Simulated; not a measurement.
# Is Sc6FeTe2 (P-62m) a stable metal?, part 2 of 3

The plan: relax Sc6FeTe2 (P-62m), check its phonons, and, if the lattice is stable, compute its Eliashberg function and ρ(T).

DFT PBEsol, scalar-relativistic, plane waves, PAW; PAW set soft_1.

So far. Step 2 (Relaxing cell and atoms): The largest force is now 0.0018 eV/Å and the largest stress component 0.018 GPa. Step 3 (Relaxing tightly for phonons): The largest force is now 7.5e-4 eV/Å and the largest stress component 0.0041 GPa, small enough for phonons. The relaxed cell has a = 7.614, c = 3.736 Å (conventional setting).

**4. Phonons by linear response: q 1×1×2, k 3×3×4**

Couplings are defined for a stable lattice alone, so phonons come first.

File input.yaml:

```yaml
crystal:
  lattice:
    - [7.6139861127, 0.0, 0.0]
    - [-3.8069930563, 6.5939053977, 0.0]
    - [0.0, 0.0, 3.7360106171]
  atoms:
    - { symbol: Sc, position: [0.2333052633, 0.0, 0.5] }
    - { symbol: Sc, position: [0.7666947367, 0.7666947367, 0.5] }
    - { symbol: Sc, position: [0.0, 0.2333052633, 0.5] }
    - { symbol: Sc, position: [0.6146051101, 0.0, 0.0] }
    - { symbol: Sc, position: [0.3853948899, 0.3853948899, 0.0] }
    - { symbol: Sc, position: [0.0, 0.6146051101, 0.0] }
    - { symbol: Fe, position: [0.0, 0.0, 0.0] }
    - { symbol: Te, position: [0.3333333333, 0.6666666667, 0.5] }
    - { symbol: Te, position: [0.6666666667, 0.3333333333, 0.5] }
kpoints:
  mp_grid: { grid: [3, 3, 4] }
hamiltonian:
  xc: pbesol
  pseudopotentials: { kind: paw, paw: { folder: soft_1 }, xc_functional: pbe }
scf:
  occupations: { method: methfessel_paxton, width: 0.2 }
output:
  eigenvalues: true
phonons:
  method: dfpt
  qmesh: [1, 1, 2]
  temperatures: { t_max: 1000, t_step: 50 }
  qpath:
    path:
      - [[0.0, 0.0, 0.0], [0.5, 0.0, 0.0], [0.33333333, 0.33333333, 0.0], [0.0, 0.0, 0.0], [0.0, 0.0, 0.5], [0.5, 0.0, 0.5], [0.33333333, 0.33333333, 0.5], [0.0, 0.0, 0.5]]
      - [[0.5, 0.0, 0.5], [0.5, 0.0, 0.0]]
      - [[0.33333333, 0.33333333, 0.5], [0.33333333, 0.33333333, 0.0]]
    npoints: 10
```

Launch:

```bash
dft run input.yaml --threads 8 --pin off --max-ram 20480MiB --backend cpu --events-out ev --progress --plain --runs-dir out
```

Numbers of over 12 decimals in the logs are rounded to 6 here.

The log of the run:

```text
[...]
Crystal: 9 atoms, lattice volume = 187.570 Å³
Basis set: ecut = 420 eV, 3679 PW (Γ), exchange–correlation on 108×108×50 points (8 copies of the dense FFT grid, shifted against one another)
Bands: 69, of which v1, the nominal top of the filled ones, is band 57 counted from 1 (56 counted from 0)
Symmetry: 12 space group operations
k-points: 9 of 36 (time reversal used)
[...]
SCF iter   1: F=—  HF=-30940.343997 eV  |F-HF|=—  |Δ(HF+E_count)|=         —  Δρ=1.25e-1  dr2=1.33e2  ethr=3.10e-3  ⟨swp⟩=5.9  Hψ=2250  notcnv=0
[...]
SCF iter  15: F=-30926.371960 eV  HF=-30926.371960 eV  |F-HF|=0.00e0  |Δ(HF+E_count)|=  7.28e-12  S|Δr|=    0.00e0  Δρ=2.73e-8  dr2=1.88e-12  ethr=1.00e-12  ⟨swp⟩=17.8  Hψ=3517  notcnv=0
SCF 1 converged in 15 iterations: F = -30926.371960 eV  dr2 = 1.88e-12
[...]
phonons: the bands overlap, so this run is a metal and interpolates without the dipole-dipole term. If the crystal is really an insulator or semiconductor, its LO-TO splitting is missing
NSCF: frozen V_eff on 9 k-points
[...]
DFPT response loops at q = (0, 0, 0) (fractional): preconditioner auto → Kerker (q_TF=auto, 2.511 Å⁻¹) (partly filled bands, converged f_vac=0.000); β = 1.00, the filter's whole step (`scf.mixing.beta` (0.50) is not read by the response loops under this deck's `scf.mixing.preconditioner`; to damp them name `kerker` or `kerker_dos`, under which they read `scf.mixing.beta`, and type it under 1.00, their step now; both keys bind the ground state too); Anderson in place of MSR1; while a model of the screening serves, it and β = 1 on shorter waves in the place of filter and β
[...]
SCF converged after 15 iterations
Stability not checked: this state was not tested for a lower state beside it, because cold or Methfessel-Paxton smearing, or corrected tetrahedra, fill the levels in a way that the test cannot read (fill_not_monotonic; see scf.lower_state_search)
Free energy (F): -30926.371960 eV
[...]
Internal energy: -30926.365474 eV  (E = F + TS)
E sigma→0 (E₀):  -30926.370338 eV
Entropy (-TS):   -0.006486 eV (-0.721 meV/atom)
Fermi energy:    12.340211 eV
[...]
--- Band table (eV; the first three rows and the last of 9) ---
  k-point 0: bands = [... 53 lower, 11.0204, 11.2123, 12.5789, 12.5789, 13.3035, 13.3035, 13.3091, 13.4616, ... 8 higher]
  k-point 1: bands = [... 53 lower, 11.5955, 11.5955, 12.1508, 12.1508, 12.6990, 12.6990, 12.7796, 13.0314, ... 8 higher]
  k-point 2: bands = [... 53 lower, 11.9009, 11.9009, 12.0513, 12.1359, 12.1359, 12.8013, 12.8013, 12.8732, ... 8 higher]
  k-point 8: bands = [... 53 lower, 11.5901, 11.5901, 12.0560, 12.2578, 12.3419, 12.4048, 12.4048, 12.6682, ... 8 higher]
--- Phonons (Γ-DFPT): 10 representative perturbations + reference (Σ response iterations 67) ---
  ASR residual: 4.858e-5 → 0.000e0 eV/Å²; symmetrization residual: 3.753e-6 eV/Å²
  ASR residual per site (eV/Å²): 2.20e-5 2.05e-5 2.05e-5 1.16e-5 8.68e-6 8.68e-6 4.86e-5 3.56e-5 3.56e-5
  Γ frequencies (cm⁻¹): 0.00 0.00 0.00 18.30 18.30 98.87 110.24 110.24 113.86 138.41 138.41 151.43 151.67 151.67 159.96 187.68 194.19 194.19 199.09 199.09 211.37 211.37 211.86 214.08 247.71 247.71 266.26
--- Phonons (arbitrary-q DFPT): 2 irreducible q on the 1×1×2 mesh ---
  q = [0.0000, 0.0000, 0.0000] (star 1, of the zone-centre solve; hermiticity 9.28e-7, symmetrization 1.03e-10): -0.00 -0.00 0.00 18.30 18.30 98.87 110.24 110.24 113.86 138.41 138.41 151.43 151.67 151.67 159.96 187.68 194.19 194.19 199.09 199.09 211.37 211.37 211.86 214.08 247.71 247.71 266.26
  q = [0.0000, 0.0000, -0.5000] (star 1, 10 solved perturbations in 138 linear systems a pass and spin channel, the states on 9 of 36 k-point pairs; hermiticity 1.22e-6, symmetrization 2.98e-10): 80.37 80.37 101.50 102.08 102.08 112.25 112.25 118.58 125.53 131.13 131.13 143.28 164.07 164.07 167.36 167.36 188.88 189.55 193.24 193.24 196.78 196.78 210.56 212.51 236.93 236.93 279.28
  sum rule: each row above includes the acoustic sum rule's correction from the zone centre's row sums; it moved no ω² by more than (0.49 cm⁻¹)²
  mesh force constants: q→R imaginary residual 0.00e0; ASR residual 4.858e-5 → 0.000e0 eV/Å²; symmetrization residual 7.994e-15 eV/Å²
  interpolated dispersion: 93 rows × 27 modes
  density of states and harmonic sums: on the 10×10×18 q-mesh, interpolated from the force constants of a 1×1×2 supercell (no non-analytic term)
  largest difference from the sums on the solved wave vectors: F 1.75e-1 eV, S 2.69e-4 and C_V 9.44e-5 eV/K
  zero-point energy: 0.261287 eV/cell   skipped modes (ω ≤ 0): 62, of them read as no rigid motion or as one in doubt: 59 (4.033e-1 modes/cell left out, lowest -37.46 cm⁻¹)   left out of the sums: 1.50e-2 of the cell's modes: C_V's classical limit lies that fraction below 3 k_B per atom; for a crystal, a wire or a layer, F and S can be off by more, and a phonons.interpolated_qmesh denser along its periods is the remedy for the sampling
```

The job ended after 2.7 min (8 threads of Arm Neoverse V1, shared host; peak memory 4 GiB).

Reading the cycles: dr2 is the Hartree energy of the density residual (eV), the measure of convergence; HF is the Harris–Foulkes estimate of the energy, which meets the free energy F at convergence.

This step gave:

| Item | Value |
| --- | --- |
| share of imaginary modes in the plain interpolation between solved wavevectors | 0.0135 |
| highest frequency, solved or plainly interpolated | 280.8 cm⁻¹ |

Solved on the 1×1×2 mesh alone; all other wavevectors are interpolated, and an axis with one point has no dispersion of its own. Phonon branches along the path, in cm⁻¹:

| point | branch 1 | branch 2 | branch 3 | branch 4 | branch 24 | branch 25 | branch 26 | branch 27 |
| --- | --- | --- | --- | --- | --- | --- | --- | --- |
| Γ | 0 | 0 | 0 | 18 | 214 | 248 | 248 | 266 |
| M | -38 | -4 | 76 | 77 | 231 | 244 | 253 | 268 |
| K | -30 | -30 | 76 | 83 | 233 | 249 | 249 | 267 |
| Γ | 0 | 0 | 0 | 18 | 214 | 248 | 248 | 266 |
| A | 80 | 80 | 102 | 102 | 212 | 237 | 237 | 279 |
| L | 74 | 78 | 99 | 106 | 217 | 231 | 234 | 281 |
| H | 76 | 76 | 101 | 107 | 217 | 232 | 232 | 281 |
| A | 80 | 80 | 102 | 102 | 212 | 237 | 237 | 279 |
| jump to L | 74 | 78 | 99 | 106 | 217 | 231 | 234 | 281 |
| M | -38 | -4 | 76 | 77 | 231 | 244 | 253 | 268 |
| jump to H | 76 | 76 | 101 | 107 | 217 | 232 | 232 | 281 |
| K | -30 | -30 | 76 | 83 | 233 | 249 | 249 | 267 |

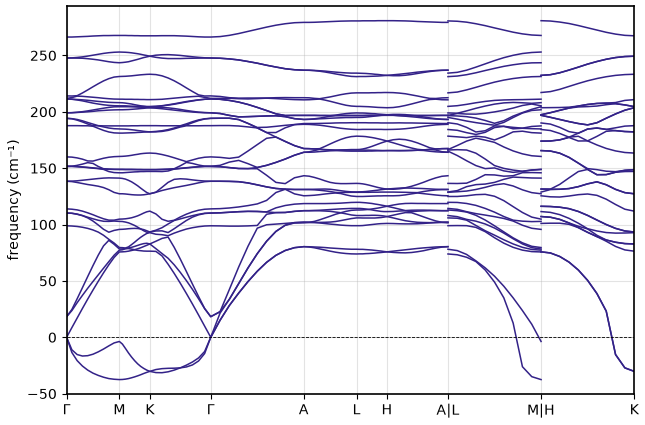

Phonon branches along the path.

The modes has structure finer than the step of the table below, so its rows give means over 20 cm⁻¹, whole bins alone (the curve runs from -47.2 to 299 cm⁻¹). Peaks (cm⁻¹: height): Fe 42.1: 0.0149, 55.2: 0.0215, 74.8: 0.0387, 109.6: 0.0163, 131.4: 0.0384, 185.9: 0.0322, 279.5: 0.0125; Sc 133.6: 0.137, 148.8: 0.153, 196.7: 0.221, 244.7: 0.107, 270.8: 0.0552; Te 109.6: 0.161, 137.9: 0.0365.

Phonopy on the run's constants, 9x9x15 mesh, Gaussian sigma 2.5 cm⁻¹. Table of modes by wavenumber; means over each step; values in 1/cm⁻¹/cell:

| wavenumber (cm⁻¹) | Fe | Sc | Te |
| --- | --- | --- | --- |
| -20 | 0.00717 | 0.00375 | 0.00119 |
| 0 | 0.00342 | 0.00170 | 5.5e-4 |
| 20 | 0.00619 | 0.00316 | 0.00120 |
| 40 | 0.0106 | 0.00668 | 0.00364 |
| 60 | 0.0188 | 0.0151 | 0.0105 |
| 80 | 0.0199 | 0.0257 | 0.0329 |
| 100 | 0.0108 | 0.0369 | 0.126 |
| 120 | 0.0128 | 0.0429 | 0.0575 |
| 140 | 0.0235 | 0.118 | 0.0245 |
| 160 | 0.00519 | 0.0848 | 0.00770 |
| 180 | 0.0137 | 0.144 | 0.0119 |
| 200 | 0.00636 | 0.202 | 0.0139 |
| 220 | 0.00104 | 0.0718 | 0.00389 |
| 240 | 0.00147 | 0.0889 | 0.00344 |
| 260 | 7.7e-4 | 0.0221 | 5.3e-4 |
| 280 | 0.00592 | 0.0306 | 3.5e-4 |

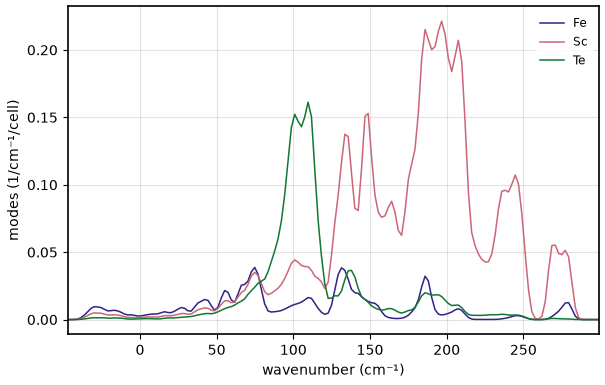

Modes against wavenumber.

No LO-TO term; unit eigenvectors of the mass-weighted matrix. Modes at Γ, with each element's share of the kinetic energy:

| mode | frequency (cm⁻¹) | symmetry | Sc % | Fe % | Te % |
| --- | --- | --- | --- | --- | --- |
| 1 | 0.0 | unnamed | 46 | 10 | 44 |
| 2 | 0.0 | unnamed | 46 | 10 | 44 |
| 3 | 0.0 | unnamed | 46 | 10 | 44 |
| 4 | 18.3 | E' | 32 | 64 | 4 |
| 5 | 18.3 | E' | 32 | 64 | 4 |
| 6 | 98.9 | A1'' | 0 | 0 | 100 |
| 7 | 110.2 | E' | 11 | 11 | 78 |
| 8 | 110.2 | E' | 11 | 11 | 78 |
| 9 | 113.9 | A2'' | 30 | 22 | 48 |
| 10 | 138.4 | E' | 54 | 3 | 43 |
| 11 | 138.4 | E' | 54 | 3 | 43 |
| 12 | 151.4 | unnamed | 100 | 0 | 0 |
| 13 | 151.7 | unnamed | 100 | 0 | 0 |
| 14 | 151.7 | unnamed | 100 | 0 | 0 |
| 15 | 160.0 | A1' | 100 | 0 | 0 |
| 16 | 187.7 | A2'' | 32 | 67 | 1 |
| 17 | 194.2 | E' | 73 | 0 | 27 |
| 18 | 194.2 | E' | 73 | 0 | 27 |
| 19 | 199.1 | E'' | 100 | 0 | 0 |
| 20 | 199.1 | E'' | 100 | 0 | 0 |
| 21 | 211.4 | unnamed | 90 | 9 | 1 |
| 22 | 211.4 | unnamed | 90 | 9 | 1 |
| 23 | 211.9 | unnamed | 100 | 0 | 0 |
| 24 | 214.1 | A2'' | 91 | 2 | 7 |
| 25 | 247.7 | E' | 93 | 3 | 3 |
| 26 | 247.7 | E' | 93 | 3 | 3 |
| 27 | 266.3 | A1' | 100 | 0 | 0 |

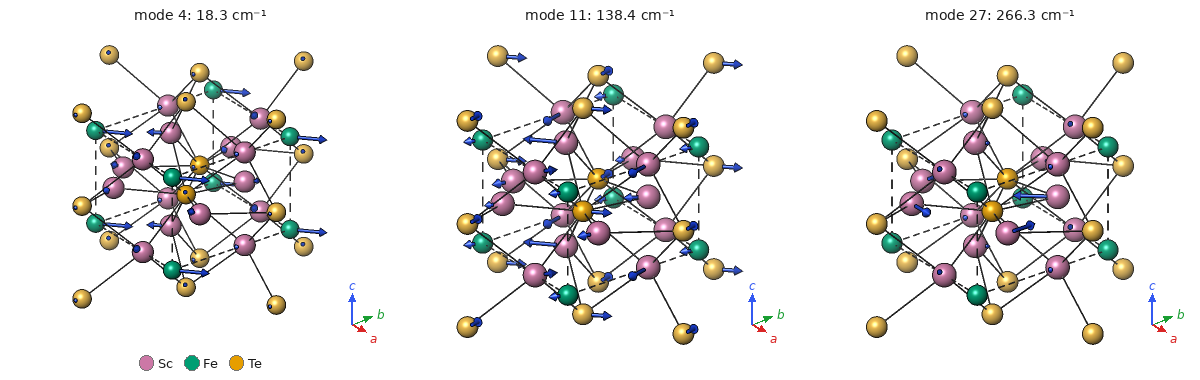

Displacement patterns of modes 4, 11 and 27 at Γ; arrows are exaggerated. Some periodic images of atoms are drawn too.

Among the solved wavevectors the lowest mode, translations apart, is 18.3 cm⁻¹, so these are real on this k mesh.

**5. Coupling and resistivity: q 1×1×2, k 3×3×4, scattering 8×8×8**

The cheapest meshes give a first estimate and the cost of a run.

Edit input.yaml of step 4 so:

```diff
@@ -34 +34,6 @@
     npoints: 10
+  electrical_resistivity:
+    mesh: [8, 8, 8]
+    temperatures: [20.0, 50.0, 80.0, 100.0, 150.0, 200.0, 273.0, 300.0, 400.0, 500.0, 600.0, 800.0]
+  superconductivity: { mesh: [8, 8, 8], eliashberg_equations: false }
+  electron_occupations: "off"
```

The log of the run:

```text
[the first part of the log is left out]
  E_local      = -10583.265850  (includes V_loc(G=0)·N_el)
  E_nonlocal   = 1294.259239
  E_hartree    = 4472.448891
  E_xc         = -868.304563
  E_vxc        = -982.874189  (∫ρ·V_xc dr)
  E_paw        = -16348.614843  (= ΣΔE_a)
  E_vpaw       = -2168.474393  (= ΣTr[D̂ρ^β])
  E_aug_tail   = -0.000599  (compensation charges beyond the density's cutoff)
  E_ewald      = -10831.948550
  E_core_change = 1.702976  (= ΣΔE_core)
  E_smearing   = -0.006486  (= −TS)
  E_closure    = 0.000000  (closes the sum)
  Σ components = -30926.371960   (vs F -30926.371960, Δ=0.00e0)
--- Band table (eV; the first three rows and the last of 9) ---
  k-point 0: bands = ["-73.7713", "-40.0091", "-39.9906", "-39.9906", "-37.1045", "-37.1008", "-37.1008", "-36.5276", "-36.4951", "-36.4951", "-25.2701", "-25.2701", "-25.2690", "-25.2690", "-25.2500", "-25.2500", "-25.2495", "-25.2495", "-25.2456", "-25.2452", "-15.9531", "-15.9045", "-15.9045", "-15.8569", "-15.8393", "-15.8393", "-15.8039", "-15.8039", "-15.7927", "-15.4380", "-15.3555", "-15.3555", "-15.2412", "- [...]
  k-point 1: bands = ["-73.7712", "-40.0127", "-39.9896", "-39.9896", "-37.1015", "-37.0988", "-37.0988", "-36.5237", "-36.4948", "-36.4948", "-25.2699", "-25.2699", "-25.2690", "-25.2690", "-25.2512", "-25.2512", "-25.2508", "-25.2508", "-25.2405", "-25.2401", "-15.9360", "-15.9054", "-15.9054", "-15.8880", "-15.8880", "-15.8866", "-15.7904", "-15.7904", "-15.7845", "-15.4396", "-15.3471", "-15.3471", "-15.2501", "- [...]
  k-point 2: bands = ["-73.7712", "-40.0163", "-39.9886", "-39.9886", "-37.0984", "-37.0968", "-37.0968", "-36.5198", "-36.4945", "-36.4945", "-25.2699", "-25.2699", "-25.2690", "-25.2690", "-25.2529", "-25.2529", "-25.2517", "-25.2517", "-25.2354", "-25.2350", "-15.9373", "-15.9373", "-15.9185", "-15.9139", "-15.9013", "-15.9013", "-15.7799", "-15.7791", "-15.7791", "-15.4410", "-15.3412", "-15.3412", "-15.2681", "- [...]
  k-point 8: bands = ["-73.7712", "-40.0163", "-39.9886", "-39.9886", "-37.0976", "-37.0976", "-37.0970", "-36.5197", "-36.4945", "-36.4945", "-25.2700", "-25.2694", "-25.2694", "-25.2689", "-25.2528", "-25.2523", "-25.2523", "-25.2518", "-25.2352", "-25.2352", "-15.9388", "-15.9388", "-15.9139", "-15.9139", "-15.9074", "-15.8899", "-15.8051", "-15.7692", "-15.7692", "-15.4349", "-15.3526", "-15.3526", "-15.2564", "- [...]
--- Phonons (Γ-DFPT): 10 representative perturbations + reference (Σ response iterations 84) ---
  ASR residual: 3.504e-5 → 0.000e0 eV/Å²; symmetrization residual: 1.784e-7 eV/Å²
  ASR residual per site (eV/Å²): 1.97e-5 1.97e-5 1.97e-5 9.74e-6 7.80e-6 7.80e-6 7.33e-6 3.50e-5 3.50e-5
  Γ frequencies (cm⁻¹): 0.00 0.00 0.00 18.30 18.30 98.87 110.24 110.24 113.86 138.41 138.41 151.43 151.67 151.67 159.96 187.68 194.19 194.19 199.09 199.09 211.37 211.37 211.86 214.08 247.71 247.71 266.26
--- Phonons (arbitrary-q DFPT): 2 irreducible q on the 1×1×2 mesh ---
  q = [0.0000, 0.0000, 0.0000] (star 1, of the zone-centre solve; hermiticity 4.41e-8, symmetrization 1.03e-10): -0.00 -0.00 -0.00 18.30 18.30 98.87 110.24 110.24 113.86 138.41 138.41 151.43 151.67 151.67 159.96 187.68 194.19 194.19 199.09 199.09 211.37 211.37 211.86 214.08 247.71 247.71 266.26
  q = [0.0000, 0.0000, -0.5000] (star 1, 10 solved perturbations in 138 linear systems a pass and spin channel, the states on 9 of 36 k-point pairs; hermiticity 5.10e-8, symmetrization 2.98e-10): 80.37 80.37 101.50 102.08 102.08 112.25 112.25 118.58 125.53 131.13 131.13 143.28 164.07 164.07 167.36 167.36 188.88 189.55 193.24 193.24 196.78 196.78 210.56 212.51 236.93 236.93 279.28
  sum rule: each row above includes the acoustic sum rule's correction from the zone centre's row sums; it moved no ω² by more than (0.35 cm⁻¹)²
  mesh force constants: q→R imaginary residual 0.00e0; ASR residual 3.504e-5 → 0.000e0 eV/Å²; symmetrization residual 8.882e-15 eV/Å²
  interpolated dispersion: 93 rows × 27 modes
  density of states and harmonic sums: on the 10×10×18 q-mesh, interpolated from the force constants of a 1×1×2 supercell (no non-analytic term)
  largest difference from the sums on the solved wave vectors: F 1.75e-1 eV, S 2.69e-4 and C_V 9.44e-5 eV/K
  zero-point energy: 0.261287 eV/cell   skipped modes (ω ≤ 0): 62, of them read as no rigid motion or as one in doubt: 59 (4.033e-1 modes/cell left out, lowest -37.46 cm⁻¹)   left out of the sums: 1.50e-2 of the cell's modes: C_V's classical limit lies that fraction below 3 k_B per atom; for a crystal, a wire or a layer, F and S can be off by more, and a phonons.interpolated_qmesh denser along its periods is the remedy for the sampling
Error: electrical resistivity: the mode of lowest frequency at the wavevector [0.0000, -0.5000, 0.0000] is imaginary, -37.46 cm⁻¹ (written negative): every mode at the wavevectors of the force constants' own supercell is real, and this one is interpolated between them; take force constants of more repeats (phonons.supercell, under dfpt phonons.qmesh), or, with a block electrical_resistivity or superconductivity, name a file of force constants under which the crystal is stable (phonons.electron_phonon_force_constants)
The harmonic force constants that this run solved are whole in <dir>
```

Elapsed: 3.4 min, on 8 threads; peak memory 4 GiB.

The run ended with an error.

The program's message: “electrical resistivity: the mode of lowest frequency at the wavevector [0.0000, -0.5000, 0.0000] is imaginary, -37.46 cm⁻¹ (written negative): every mode at the wavevectors of the force constants' own …”

The run stops because a mode is imaginary on the scattering mesh, where no scattering rate is defined; denser k meshes, other smearings and, between solved wavevectors, finer q meshes show whether the instability is real.

(Continued in part 3 of 3.)

[Logs are printed without paths, hosts, clocks, repeated set-up lines and the standing remarks that a program may print on its own settings, such as how far it seeks lower states.]

[Hosts, paths, dates, database ids (printed as entryN), source tags and the programs' standing remarks are cut or masked in the printed files.]
